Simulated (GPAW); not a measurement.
# Local fields in the dielectric function of Mg2Si (Fm-3m), part 2 of 2

Aim: the dielectric function of Mg2Si (Fm-3m), with and without local fields.

GPAW 26.7.0; PBE and many-body steps on it, plane waves.

So far. Step 4 (ALDA response): The static value is 16.71. Step 5 (RPA response, local-field cutoff (8×8×8 mesh, 85 bands …): The static value is 18.24.

**7. RPA response, scissors (8×8×8 mesh, 85 bands, screening to 50 eV, broadening 0.2 eV)**

Level of this step: linear response, RPA, on PBE, plane waves, PAW (GPAW).

run.py

```python
import json
import numpy as np
from gpaw.mpi import world
from gpaw.response.df import DielectricFunction

df = DielectricFunction('full.gpw',
    ecut=50,
    nbands=85,
    eta=0.2,
    frequencies={'type': 'nonlinear', 'domega0': 0.05, 'omega2': 10.0},
    intraband=False,
    eshift=1.0,
    txt='df.txt')
res = {'optical': {}, 'eels': []}
for d in 'x':
    y0, y = df.get_dielectric_function(direction=d, xc='RPA', filename=None)
    res['optical'][d] = [y0.real, y0.imag, y.real, y.imag]
res['w'] = df.get_frequencies()
for q_c in []:
    res['eels'].append(df.get_eels_spectrum(q_c=q_c, xc='RPA', filename=None))

if world.rank == 0:
    with open('result.json', 'w') as f:
        json.dump(res, f, default=lambda x: x.tolist())
```

On the command line:

```bash
> mpirun -n 8 gpaw python run.py
```

Numbers of over 12 decimals in the logs are rounded to 6 here.

The log of the run:

```text
Using integrator: PointIntegrator
NonLinearFrequencyDescriptor(from 0.000 to 135.886 eV, 411 points)
Nonperiodic BCs:  [False False False]
Using integrator: PointIntegrator
NonLinearFrequencyDescriptor(from 0.000 to 135.886 eV, 411 points)
Nonperiodic BCs:  [False False False]

Calculating chi0 body with:
    Ground state adapter containing:
    Number of spins: 1
    Number of kpoints: 512
    Number of irreducible kpoints: 29
    Number of completely occupied states: 12
    Number of partially occupied states: 12
    Occupied states memory: 2.53125 M / cpu

[...]
Ground state adapter containing:
    Number of spins: 1
    Number of kpoints: 512
    Number of irreducible kpoints: 29
    Number of completely occupied states: 12
    Number of partially occupied states: 12
    Occupied states memory: 2.53125 M / cpu

    Linear response parametrization:
    Number of frequency points: 411
    Planewave cutoff: 50.0
    Number of bands: 85
    Number of planewaves: 59
    Broadening (eta): 0.2
Integrating chi0 head and wings.

Symmetries of q_c:
    Direct symmetries (Uq -> q): 48
    Indirect symmetries (TUq -> q): 0
In total 48 allowed symmetries.

  [... matrices ...]
29 groups of equivalent kpoints. 94.3359375% reduction.

Integral kind: spectral function wings
```

It took 5.3 s on 8 MPI ranks of Arm Neoverse V2, shared host; peak memory 2.1 GiB.

This step gave:

```
ε at zero frequency           : 12.06
the same without local fields : 13.64
```

The static value is 12.06.

The ε₂ has structure finer than the step of the table below, so its rows give means over 5 eV, whole bins alone (the curve runs from 0 to 39.8 eV). Peaks (eV: height): xx, no local fields 3.6: 47.1; xx, local fields 3.6: 39.9.

RPA, broadening 0.2 eV. The ε₂ by photon energy; means over each step:

```
photon energy (eV)  xx, no local fields  xx, local fields
                 5                 13.8              12.3
                10                0.630             0.909
                15                0.111             0.175
                20               0.0415             0.105
                25               0.0177            0.0440
                30               0.0131            0.0159
                35              0.00803            0.0101
```

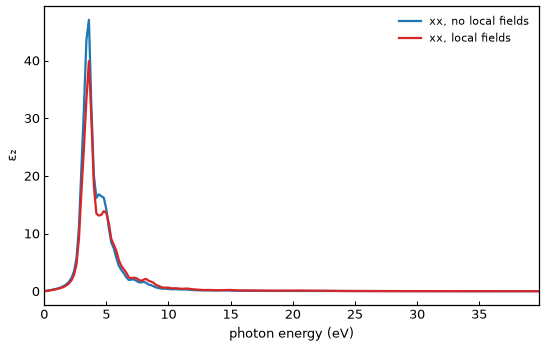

ε₂, plotted against photon energy.

**8. RPA response, no empty band (8×8×8 mesh, 12 bands, screening to 30 eV, broadening 0.2 eV)**

Edit run.py of step 7 so:

```diff
@@ -6,4 +6,4 @@
 df = DielectricFunction('full.gpw',
-    ecut=50,
-    nbands=85,
+    ecut=30,
+    nbands=12,
     eta=0.2,
@@ -11,3 +11,2 @@
     intraband=False,
-    eshift=1.0,
     txt='df.txt')
```

On the command line:

```bash
> mpirun -n 8 gpaw python run.py
```

The log of the run:

```text
Using integrator: PointIntegrator
NonLinearFrequencyDescriptor(from 0.000 to 76.484 eV, 368 points)
Nonperiodic BCs:  [False False False]
Using integrator: PointIntegrator
NonLinearFrequencyDescriptor(from 0.000 to 76.484 eV, 368 points)
Nonperiodic BCs:  [False False False]

Calculating chi0 body with:
    Ground state adapter containing:
    Number of spins: 1
    Number of kpoints: 512
    Number of irreducible kpoints: 29
    Number of completely occupied states: 12
    Number of partially occupied states: 12
    Occupied states memory: 2.53125 M / cpu

[...]
Ground state adapter containing:
    Number of spins: 1
    Number of kpoints: 512
    Number of irreducible kpoints: 29
    Number of completely occupied states: 12
    Number of partially occupied states: 12
    Occupied states memory: 2.53125 M / cpu

    Linear response parametrization:
    Number of frequency points: 368
    Planewave cutoff: 30.0
    Number of bands: 12
    Number of planewaves: 27
    Broadening (eta): 0.2
Integrating chi0 head and wings.

Symmetries of q_c:
    Direct symmetries (Uq -> q): 48
    Indirect symmetries (TUq -> q): 0
In total 48 allowed symmetries.

  [... matrices ...]
29 groups of equivalent kpoints. 94.3359375% reduction.

Integral kind: spectral function wings
```

The job ended after 3.1 s (8 MPI ranks; peak memory 1 GiB).

This step gave:

* ε at zero frequency: 1
* the same without local fields: 1

The run ended normally, though the input holds a fault or crude settings.

The fault put into this input: no empty band.

**9. The runs together**

Times are wall times on 8 MPI ranks of Arm Neoverse V2, shared host, good to a factor of about two.

```csv
run,ε(0),without local fields,time
RPA response,15.79,18.24,20 s
ALDA response,16.71,18.24,7.8 s
"RPA response, local-field cutoff (8×8×8 mesh, 85 bands, screening to 5 eV, broadening 0.2 eV)",18.24,18.24,6.4 s
"RPA response, fewer bands (8×8×8 mesh, 17 bands, screening to 50 eV, broadening 0.2 eV)",15.43,18.13,3.7 s
"RPA response, scissors (8×8×8 mesh, 85 bands, screening to 50 eV, broadening 0.2 eV)",12.06,13.64,5.3 s
```

**10. Summary of results**

```json
{
 "RPA response": "ε(0) 15.79",
 "ALDA response": "ε(0) 16.71",
 "RPA response, local-field cutoff (8×8×8 mesh, 85 bands, screening to 5 eV, broadening 0.2 eV)": "ε(0) 18.24",
 "RPA response, fewer bands (8×8×8 mesh, 17 bands, screening to 50 eV, broadening 0.2 eV)": "ε(0) 15.43",
 "RPA response, scissors (8×8×8 mesh, 85 bands, screening to 50 eV, broadening 0.2 eV)": "ε(0) 12.06"
}
```

In the optical limit the electronic ε(0) is 15.79, against 18.24 without local fields. ALDA response: ε(0) = 16.71. RPA response, local-field cutoff (8×8×8 mesh, 85 bands, screening to 5 eV, broadening 0.2 eV): ε(0) = 18.24. RPA response, fewer bands (8×8×8 mesh, 17 bands, screening to 50 eV, broadening 0.2 eV): ε(0) = 15.43. RPA response, scissors (8×8×8 mesh, 85 bands, screening to 50 eV, broadening 0.2 eV): ε(0) = 12.06. ε(0) converges slowly with a Γ-centred mesh, and this one is not shown settled. Unless a shift is named, the levels are those of the density functional, and only a kernel with a long-range part can bind an exciton.

[Paths, hosts, dates, memory and timing lines, banners, echoed tables and standing remarks are left out of the program output.]

[Logs are printed without paths, hosts, clocks, repeated set-up lines and the standing remarks that a program may print on its own settings, such as how far it seeks lower states.]

[Runs of the session that timed out or met a known fault of the program may be left out.]

[Hosts, paths, dates, database ids (printed as entryN), source tags and the programs' standing remarks are cut or masked in the printed files.]
